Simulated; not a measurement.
Single-point calculation, with input and output: LuNi2GeSi (part 1 of 2)

System: LuNi2GeSi (I4mm, 25 atoms in the cell).
Method: DFT PBE, scalar-relativistic, plane waves, PAW, no spin polarisation.

The structure derives from a Materials Project entry. It belongs to a series of runs on one base structure; here: all 5 sites taken by Lu. Figures and captions count atoms from 1; the log counts them from 0 in places.

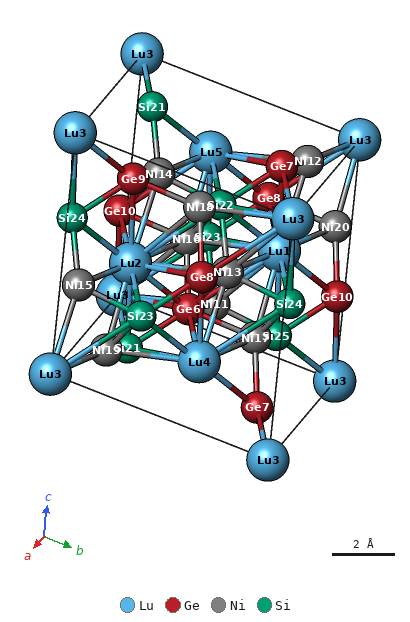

**Figure 1.** The input geometry (ball-and-stick view of the cell of the calculation, seen slightly off an axis; atoms are numbered from 1 in the order of the input). An atom can appear more than once, as a periodic image.

## Input
```yaml
crystal:
  lattice:
    - [5.9463960563, 1.9821320188, -4.8371856507]
    - [-1.9821320188, 5.9463960563, 4.8371856507]
    - [1.9821320188, -5.9463960563, 4.8371856507]
  atoms:
    - { symbol: Lu, position: [0.4, 0.7973417666, 0.5973417666] }
    - { symbol: Lu, position: [0.6, 0.1973417666, 0.3973417666] }
    - { symbol: Lu, position: [1.0, 0.9973417666, 0.9973417666] }
    - { symbol: Lu, position: [0.8, 0.5973417666, 0.1973417666] }
    - { symbol: Lu, position: [0.2, 0.3973417666, 0.7973417666] }
    - { symbol: Ge, position: [0.4, 0.4217880806, 0.2217880806] }
    - { symbol: Ge, position: [0.6, 0.8217880806, 0.0217880806] }
    - { symbol: Ge, position: [0.0, 0.6217880806, 0.6217880806] }
    - { symbol: Ge, position: [0.8, 0.2217880806, 0.8217880806] }
    - { symbol: Ge, position: [0.2, 0.0217880806, 0.4217880806] }
    - { symbol: Ni, position: [0.1, 0.4550317834, 0.1550317834] }
    - { symbol: Ni, position: [0.3, 0.8550317834, 0.9550317834] }
    - { symbol: Ni, position: [0.7, 0.6550317834, 0.5550317834] }
    - { symbol: Ni, position: [0.5, 0.2550317834, 0.7550317834] }
    - { symbol: Ni, position: [0.9, 0.0550317834, 0.3550317834] }
    - { symbol: Ni, position: [0.3, 0.3550317834, 0.4550317834] }
    - { symbol: Ni, position: [0.5, 0.7550317834, 0.2550317834] }
    - { symbol: Ni, position: [0.9, 0.5550317834, 0.8550317834] }
    - { symbol: Ni, position: [0.7, 0.1550317834, 0.0550317834] }
    - { symbol: Ni, position: [0.1, 0.9550317834, 0.6550317834] }
    - { symbol: Si, position: [0.4, 0.170805586, 0.970805586] }
    - { symbol: Si, position: [0.6, 0.570805586, 0.770805586] }
    - { symbol: Si, position: [0.0, 0.370805586, 0.370805586] }
    - { symbol: Si, position: [0.8, 0.970805586, 0.570805586] }
    - { symbol: Si, position: [0.2, 0.770805586, 0.170805586] }
basis:
  ecutwfc: 420
kpoints:
  mp_grid: { grid: [4, 4, 4] }
hamiltonian:
  xc: pbe
scf:
  occupations: { method: gaussian, width: 0.05 }
output:
  forces: true
  stress: true
  eigenvalues: true
  write_density: true
  write_potential: true
  elf: true
  volumetric_format: npy
```

Command:
```bash
dft run input.yaml --threads 8 --pin off --max-ram 14336MiB --backend cpu --events-out ev --progress --plain --runs-dir out
```

## The program's output
```
Engine: dft, aarch64-unknown-linux-gnu
Pseudopotentials: kind: paw
Pseudopotential: Lu, paw, valence charge 25, recommended cutoff 420 eV (normal), Lu.paw
Pseudopotential: Ge, paw, valence charge 14, recommended cutoff 420 eV (normal), Ge.paw
Pseudopotential: Ni, paw, valence charge 18, recommended cutoff 420 eV (normal), Ni.paw
Pseudopotential: Si, paw, valence charge 4, recommended cutoff 420 eV (normal), Si.paw
Functional definition: PBE
  parameter kappa = 0.804
  parameter beta = 0.06672455060314922
  exchange = pbe_x(kappa = kappa, mu = beta*pi^2/3)
  correlation = pbe_c(beta = beta)
Crystal: 25 atoms, lattice volume = 380.091 Å³
Basis set: ecut = 420 eV, 7421 PW (Γ), exchange–correlation on 108×108×108 points (8 copies of the dense FFT grid, shifted against one another)
Bands: 237, of which v1, the nominal top of the filled ones, is band 198 counted from 1 (197 counted from 0)
Symmetry: 20 space group operations
Space group: I4mm (ITA 107), of the structure as read, at distance tolerance 7.2e-5 Å
k-points: 14 of 64 (time reversal used)
Non-local potential: Lu, projectors of the file, l = 0: 3, l = 1: 2, l = 2: 2, l = 3: 3
Non-local potential: Ge, projectors of the file, l = 0: 2, l = 1: 2, l = 2: 3, l = 3: 1
Non-local potential: Ni, projectors of the file, l = 0: 3, l = 1: 2, l = 2: 3, l = 3: 1
Non-local potential: Si, projectors of the file, l = 0: 2, l = 1: 2, l = 2: 2
PAW form: soft (Blöchl's): semilocal exchange-correlation on the pseudo side does not see the compensation charge
PAW one-centre angular grid: Lu, 590 points (default); XC on 64 Gauss nodes
PAW one-centre angular grid: Ge, 590 points (default); XC on 64 Gauss nodes
PAW one-centre angular grid: Ni, 590 points (default); XC on 64 Gauss nodes
PAW one-centre angular grid: Si, 110 points (default); XC on 64 Gauss nodes
Initial density: superposition of atomic densities (neutral atoms: chi_scale 0, normalization atom), corrected by the library's trained network
Initial wavefunctions: pseudopotential atomic-orbital guess
Functional: x = pbe(κ = 0.804, μ = 0.2195149727645171), c = pbe(β = 0.06672455060314922)
SCF iter   1: F=—  HF=-156731.407367 eV  |F-HF|=—  |Δ(HF+E_count)|=         —  Δρ=4.53e-3  dr2=5.67e-2  ethr=1.77e-3  ⟨swp⟩=5.4  Hψ=14193  notcnv=0  defer=141
preconditioner: auto → Kerker (q_TF=auto, 2.746 Å⁻¹)  [metal: Δε(μ)=0.016 eV  Ē_g=12.951 eV  σ=0.050 eV  W_gap=0.18  n_scr=136 (ndim 8)  ℏωp=33.3 eV  f_vac=0.000  D(μ)=19.13/eV (n_scr^D=184)]
SCF iter   2: F=—  HF=-156731.386680 eV  |F-HF|=—  |Δ(HF+E_count)|=   2.07e-2  Δρ=1.61e-3  dr2=8.82e-3  ethr=1.44e-5  ⟨swp⟩=3.0  Hψ=7567  notcnv=0  defer=397
SCF iter   3: F=—  HF=-156731.386203 eV  |F-HF|=—  |Δ(HF+E_count)|=   4.77e-4  Δρ=4.50e-4  dr2=1.01e-3  ethr=2.23e-6  ⟨swp⟩=2.0  Hψ=4521  notcnv=0  defer=397
SCF iter   4: F=—  HF=-156731.386250 eV  |F-HF|=—  |Δ(HF+E_count)|=   4.78e-5  Δρ=3.28e-4  dr2=4.62e-4  ethr=2.55e-7  ⟨swp⟩=3.0  Hψ=6629  notcnv=0  defer=397
SCF iter   5: F=—  HF=-156731.385934 eV  |F-HF|=—  |Δ(HF+E_count)|=   3.16e-4  Δρ=1.10e-4  dr2=7.53e-5  ethr=1.17e-7  ⟨swp⟩=3.0  Hψ=6125  notcnv=0  defer=397
SCF iter   6: F=—  HF=-156731.385673 eV  |F-HF|=—  |Δ(HF+E_count)|=   2.61e-4  Δρ=2.21e-4  dr2=1.21e-4  ethr=1.91e-8  ⟨swp⟩=2.1  Hψ=5663  notcnv=0  defer=397
SCF iter   7: F=—  HF=-156731.385653 eV  |F-HF|=—  |Δ(HF+E_count)|=   2.05e-5  Δρ=1.93e-5  dr2=2.50e-6  ethr=1.91e-8  ⟨swp⟩=2.0  Hψ=5632  notcnv=0  defer=397
SCF iter   8: F=—  HF=-156731.385653 eV  |F-HF|=—  |Δ(HF+E_count)|=   3.26e-8  Δρ=2.27e-5  dr2=1.14e-6  ethr=6.34e-10  ⟨swp⟩=2.9  Hψ=6466  notcnv=0  defer=397
SCF iter   9: F=-156731.385652 eV  HF=-156731.385653 eV  |F-HF|=7.13e-8  |Δ(HF+E_count)|=   4.09e-7  Δρ=4.45e-6  dr2=7.00e-8  ethr=2.53e-11  ⟨swp⟩=17.4  Hψ=37257  notcnv=0
SCF 1 converged in 9 iterations: F = -156731.385652 eV  dr2 = 7.00e-8
  greatest PAW one-centre occupation: 1.001 electrons in one spin orbital (limit 2), on the Ni atom at site 19 (counted from 0), in its partial waves of l = 1
```

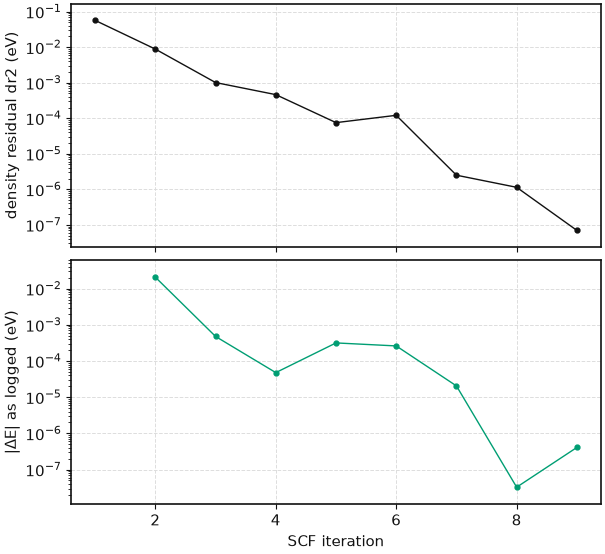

**Figure 2.** Convergence of the self-consistent field: density residual dr2 and size of the energy change against the SCF iteration. The residual falls almost steadily, with no more than small rises.

```
SCF converged after 9 iterations
Free energy (F): -156731.385652 eV
Harris-Foulkes:  -156731.385653 eV  (|F-HF|=7.13e-8)
Internal energy: -156731.362136 eV  (E = F + TS)
E sigma→0 (E₀):  -156731.373894 eV
Entropy (-TS):   -0.023516 eV (-0.941 meV/atom)
Fermi energy:    15.245376 eV
--- Per-component energies (eV) ---
  E_band       = -3284.175775
  E_kinetic    = 5719.417077
  E_local      = -84323.468517  (includes V_loc(G=0)·N_el)
  E_nonlocal   = 11467.002474
  E_hartree    = 35962.875805
  E_xc         = -2613.064568
  E_vxc        = -2969.627135  (∫ρ·V_xc dr)
  E_paw        = -65850.677634  (= ΣΔE_a)
  E_vpaw       = -5103.219343  (= ΣTr[D̂ρ^β])
  E_aug_tail   = 0.006874  (compensation charges beyond the density's cutoff)
  E_ewald      = -57093.453648
  E_smearing   = -0.023516  (= −TS)
  E_closure    = 0.000000  (closes the sum)
  Σ components = -156731.385652   (vs F -156731.385652, Δ=0.00e0)
--- Forces (eV/Å), atoms counted from 1 ---
  atom   1  Lu     0.00000000    -0.00000000    -0.00284080
  atom   2  Lu     0.00000000    -0.00000000    -0.00284080
  atom   3  Lu     0.00000000    -0.00000000    -0.00284080
  atom   4  Lu     0.00000000    -0.00000000    -0.00284080
  atom   5  Lu     0.00000000    -0.00000000    -0.00284080
  atom   6  Ge    -0.00000000     0.00000000    -0.02721701
  atom   7  Ge    -0.00000000     0.00000000    -0.02721701
  atom   8  Ge     0.00000000     0.00000000    -0.02721701
  atom   9  Ge    -0.00000000     0.00000000    -0.02721701
  atom  10  Ge    -0.00000000     0.00000000    -0.02721701
  atom  11  Ni    -0.00000000     0.00000000    -0.00240720
  atom  12  Ni    -0.00000000     0.00000000    -0.00240720
  atom  13  Ni    -0.00000000     0.00000000    -0.00240720
  atom  14  Ni    -0.00000000     0.00000000    -0.00240720
  atom  15  Ni    -0.00000000     0.00000000    -0.00240720
  atom  16  Ni     0.00000000    -0.00000000    -0.00240720
  atom  17  Ni     0.00000000    -0.00000000    -0.00240720
  atom  18  Ni     0.00000000    -0.00000000    -0.00240720
  atom  19  Ni     0.00000000    -0.00000000    -0.00240720
  atom  20  Ni     0.00000000    -0.00000000    -0.00240720
  atom  21  Si     0.00000000    -0.00000000     0.03488630
  atom  22  Si     0.00000000    -0.00000000     0.03488630
  atom  23  Si     0.00000000    -0.00000000     0.03488630
  atom  24  Si     0.00000000    -0.00000000     0.03488630
  atom  25  Si     0.00000000    -0.00000000     0.03488630
  max |Σ_I F_I| component: 7.04e-5 eV/Å
--- Stress (GPa, compression-positive) ---
       -0.206523       0.000000      -0.000000
       -0.000000      -0.206523       0.000000
       -0.000000      -0.000000       0.317063
  P = ⅓ Tr σ = -0.0320 GPa (-0.320 kbar)
--- Band table (eV; the first three rows and the last of 14) ---
  k-point 0: bands = ["-87.9965", "-87.9949", "-87.9949", "-87.9949", "-87.9949", "-87.9938", "-87.9938", "-87.9938", "-87.9938", "-87.9922", "-48.4449", "-48.4449", "-48.4449", "-48.4449", "-48.4378", "-48.4378", "-48.4258", "-48.4258", "-48.4258", "-48.4258", "-48.4104", "-48.4082", "-48.4082", "-48.4082", "-48.4082", "-48.4068", "-48.4068", "-48.4068", "-48.4068", "-48.4049", "-48.3763", "-48.3763", "-48.3763", "-48.3763", "-48.3639", "-48.3639", "-48.3573", "-48.3573", "-48.3573", "-48.3573",
      "-40.8104", "-40.8087", "-40.8087", "-40.8087", "-40.8087", "-11.5509", "-11.5509", "-11.5509", "-11.5509", "-11.5042", "-11.5042", "-11.5042", "-11.5042", "-11.4933", "-11.4853", "-11.4853", "-11.4853", "-11.4853", "-11.4842", "-11.4842", "-8.9505", "-8.9500", "-8.9500", "-8.9500", "-8.9500", "-8.9440", "-8.9440", "-8.9440", "-8.9440", "-8.9417", "-8.9417", "-8.9417", "-8.9417", "-8.9396", "-8.9396", "-8.9181", "-8.9113", "-8.9113", "-8.9113", "-8.9113",
      "-8.9008", "-8.8980", "-8.8980", "-8.8980", "-8.8980", "3.6654", "5.5704", "5.5704", "5.5704", "5.5704", "6.8589", "6.8589", "6.8589", "6.8589", "8.1926", "9.4934", "9.6582", "9.6582", "9.6582", "9.6582", "10.3694", "10.3694", "10.3694", "10.3694", "10.3844", "10.3844", "10.3947", "10.4024", "10.4024", "10.4024", "10.4024", "10.4055", "10.4055", "10.4055", "10.4055", "10.4127", "10.4127", "10.4127", "10.4127", "10.4142",
      "10.4142", "10.4165", "10.4165", "10.4165", "10.4165", "10.4201", "10.4253", "10.4253", "10.4253", "10.4253", "10.4271", "10.4271", "10.4271", "10.4271", "10.4562", "11.4295", "11.4295", "11.4295", "11.4295", "11.4662", "11.4662", "11.4662", "11.4662", "11.8656", "11.8656", "11.8656", "11.8656", "11.9008", "11.9008", "12.3008", "12.4720", "12.4720", "12.4720", "12.4720", "12.4799", "12.6815", "12.6815", "12.6815", "12.6815", "12.8519",
      "12.8519", "12.8519", "12.8519", "12.9304", "12.9304", "12.9304", "12.9304", "13.0753", "13.0753", "13.1323", "13.1323", "13.1323", "13.1323", "13.4195", "13.4195", "13.4195", "13.4195", "13.5454", "13.5906", "13.5906", "13.5906", "13.5906", "13.7041", "13.9011", "14.0665", "14.0665", "14.3885", "14.3885", "14.3885", "14.3885", "14.4700", "14.9210", "15.1187", "15.1187", "15.1187", "15.1187", "15.2225", "15.2225", "15.2225", "15.2225",
      "16.2097", "16.2097", "16.2097", "16.2097", "17.0457", "17.0457", "18.1721", "18.1721", "18.1721", "18.1721", "18.2493", "18.2493", "18.2493", "18.2493", "18.3948", "18.3948", "18.3948", "18.3948", "18.4978", "18.7547", "19.1671", "19.2956", "19.2956", "19.2956", "19.2956", "19.7261", "20.1439", "20.7797", "20.7797", "20.7797", "20.7797", "21.1546", "21.1546", "21.2565", "21.2565", "21.2565", "21.2565"]
```

The PBE single point behind this (25 atoms in its input) took 50 s of wall time on 8 threads of Arm Neoverse V2, with a peak memory of 3.8 GiB. The host was shared, and the program was a development build.
